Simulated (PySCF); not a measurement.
# PO (Phosphorus monoxide) at UCAM-B3LYP/cc-pVTZ

Aim: the vertical ionisation energy of PO (Phosphorus monoxide) at UCAM-B3LYP/cc-pVTZ, from 2 runs. The job is set up through a Python script.

Program for the calculation: PySCF 2.14.0.

4 further runs of the same task are left out: 4 set aside as unsound or not needed.

## (1) The structure to begin with

PO: 2 atoms, total charge 0, spin state doublet. As SMILES, `O=[P]`. The coordinates come from a PBE0-D4/def2-TZVP relaxation.

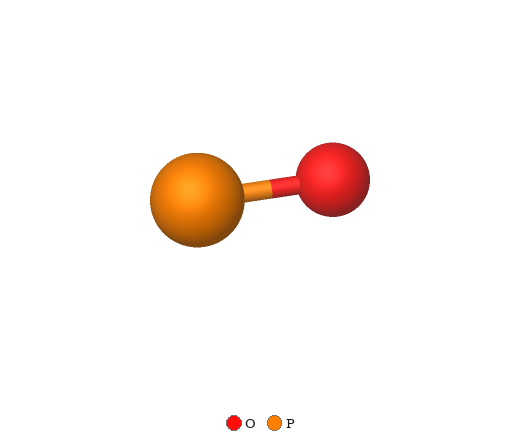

Viewed from a chosen angle; oxygen red, phosphorus orange.

## (2) A single-point energy at UCAM-B3LYP/cc-pVTZ

Input file run.py:

```python
from pyscf import gto, dft

mol = gto.Mole()
mol.atom = [
    ('O', (0.000000, -0.000000, -0.009450)),
    ('P', (-0.000000, 0.000000, 1.464540)),
]
mol.max_memory = 1860
mol.basis = 'cc-pvtz'
mol.spin = 1
mol.verbose = 3
mol.charge = 0
mol.build()

mf = dft.UKS(mol, xc='cam-b3lyp')
mf.grids.level = 5
mf.conv_tol = 1e-10
mf.kernel()
if not mf.converged:
    mf = mf.newton().run(mf.mo_coeff, mf.mo_occ)

etot = mf.e_tot
print('E = %.10f Eh' % etot)
```

Command:

```sh
$ OMP_NUM_THREADS=1 python run.py
```

Output:

```text
WARN: HOMO -0.143602791732222 >= LUMO -0.143602791732221

converged SCF energy = -416.568494321792  <S^2> = 0.75526861  2S+1 = 2.0052617
E = -416.5684943218 Eh
```

It took 9.6 s on 1 thread of Arm Neoverse V2, shared host; peak memory 0.31 GiB.

## (3) The singlet cation at the same level

Input file calc.py:

```python
from pyscf import gto, dft

mol = gto.Mole()
mol.atom = '''
O        0.000000       0.000000      -0.009450
P        0.000000       0.000000       1.464540
'''
mol.max_memory = 1860
mol.basis = 'cc-pvtz'
mol.verbose = 4
mol.charge = 1
mol.build()

mf = dft.RKS(mol)
mf.xc = 'cam-b3lyp'
mf.grids.level = 5
mf.conv_tol = 1e-10
mf.kernel()
if not mf.converged:
    mf = mf.newton().run(mf.mo_coeff, mf.mo_occ)

e_final = mf.e_tot
print(f'total energy: {e_final:.8f} hartree')
```

Command:

```sh
$ OMP_NUM_THREADS=1 python calc.py
```

Output:

```text
PySCF version 2.14.0

[INPUT] num. atoms = 2
[INPUT] num. electrons = 22
[INPUT] charge = 1
[INPUT] spin (= nelec alpha-beta = 2S) = 0
[INPUT] symmetry False subgroup None
[INPUT] Mole.unit = angstrom
[INPUT] Symbol           X                Y                Z      unit          X                Y                Z       unit  Magmom
[INPUT]  1 O      0.000000000000   0.000000000000  -0.009450000000 AA    0.000000000000   0.000000000000  -0.017857911877 Bohr   0.0
[INPUT]  2 P      0.000000000000   0.000000000000   1.464540000000 AA    0.000000000000   0.000000000000   2.767579498471 Bohr   0.0

nuclear repulsion = 43.0812049677406
number of shells = 18
number of NR pGTOs = 101
number of NR cGTOs = 64
basis = cc-pvtz
ecp = {}

******** <class 'pyscf.dft.rks.RKS'> ********
method = RKS
initial guess = minao
damping factor = 0
level_shift factor = 0
DIIS = <class 'pyscf.scf.diis.CDIIS'>
diis_start_cycle = 1
diis_space = 8
diis_damp = 0
SCF conv_tol = 1e-10
SCF conv_tol_grad = None
SCF max_cycles = 50
direct_scf = True
direct_scf_tol = 1e-13
XC library pyscf.dft.libxc version 7.0.0
    S. Lehtola, C. Steigemann, M. J.T. Oliveira, and M. A.L. Marques.,  SoftwareX 7, 1–5 (2018)
XC functionals = cam-b3lyp
    T. Yanai, D. P. Tew, and N. C. Handy.,  Chem. Phys. Lett. 393, 51 (2004)
radial grids:
    Treutler-Ahlrichs [JCP 102, 346 (1995); DOI:10.1063/1.469408] (M4) radial grids

becke partition: Becke, JCP 88, 2547 (1988); DOI:10.1063/1.454033
pruning grids: <function nwchem_prune>
grids dens level: 5
symmetrized grids: False
atomic radii adjust function: <function treutler_atomic_radii_adjust>
small_rho_cutoff = 0
Set gradient conv threshold to 1e-05
Initial guess from minao.
tot grids = 86568
init E= -416.616095722231
  HOMO = -0.431878918187223  LUMO = -0.143602791732222  gap/eV = 7.84439
cycle= 1 E= -416.071790719839  delta_E= 0.544  |g|= 0.864  |ddm|= 1.35
  HOMO = -0.606419063166916  LUMO = -0.376995391459793  gap/eV = 6.24294
cycle= 2 E= -415.011971786287  delta_E= 1.06  |g|= 2.37  |ddm|= 1.42
  HOMO = -0.787305440060476  LUMO = -0.406245074826653  gap/eV = 10.36918
cycle= 3 E= -416.24934384983  delta_E= -1.24  |g|= 0.0841  |ddm|= 0.961
  HOMO = -0.763877479249269  LUMO = -0.376346931205451  gap/eV = 10.54524
cycle= 4 E= -416.250621472922  delta_E= -0.00128  |g|= 0.0314  |ddm|= 0.0652
  HOMO = -0.770626602506281  LUMO = -0.376759403818522  gap/eV = 10.71767
cycle= 5 E= -416.250776852497  delta_E= -0.000155  |g|= 0.00806  |ddm|= 0.0134
  HOMO = -0.770569769407276  LUMO = -0.376021998055383  gap/eV = 10.73619
cycle= 6 E= -416.250791279784  delta_E= -1.44e-05  |g|= 0.0011  |ddm|= 0.00373
  HOMO = -0.770618012888493  LUMO = -0.376031346314884  gap/eV = 10.73725
cycle= 7 E= -416.250791518768  delta_E= -2.39e-07  |g|= 0.00014  |ddm|= 0.000524
  HOMO = -0.77061627134527  LUMO = -0.37602824413408  gap/eV = 10.73729
cycle= 8 E= -416.250791523404  delta_E= -4.64e-09  |g|= 3.48e-05  |ddm|= 7.97e-05
  HOMO = -0.770619222028767  LUMO = -0.376028135448946  gap/eV = 10.73737
cycle= 9 E= -416.250791523722  delta_E= -3.18e-10  |g|= 2.29e-06  |ddm|= 2.4e-05
  HOMO = -0.770619511485608  LUMO = -0.376027917172194  gap/eV = 10.73738
cycle= 10 E= -416.250791523726  delta_E= -3.64e-12  |g|= 4.71e-07  |ddm|= 4.65e-06
  HOMO = -0.770619600180118  LUMO = -0.376027909620391  gap/eV = 10.73739
Extra cycle  E= -416.250791523726  delta_E= -3.41e-13  |g|= 9.8e-07  |ddm|= 6.25e-07
converged SCF energy = -416.250791523726
total energy: -416.25079152 hartree
```

It took 5.1 s on 1 thread of Arm Neoverse V2, shared host; peak memory 0.3 GiB.

## (4) Summary of results

At UCAM-B3LYP/cc-pVTZ:

```
                                          quantity          value
                          doublet PO: total energy  -416.56849 Eh
                         doublet PO: dipole moment         2.12 D
    doublet PO: HOMO energy (highest over α and β)       -7.05 eV
     doublet PO: LUMO energy (lowest over α and β)       -2.01 eV
                                  doublet PO: ⟨S²⟩          0.755
                      singlet cation: total energy  -416.25079 Eh
                       singlet cation: HOMO energy      -20.97 eV
                       singlet cation: LUMO energy      -10.23 eV
                     singlet cation: HOMO–LUMO gap       10.74 eV
vertical ionisation energy (to the singlet cation)       8.645 eV
```

What this shows: The vertical ionisation energy comes to 8.65 eV (834 kJ/mol). Only the singlet of the ionised species was computed; a triplet could lie lower.
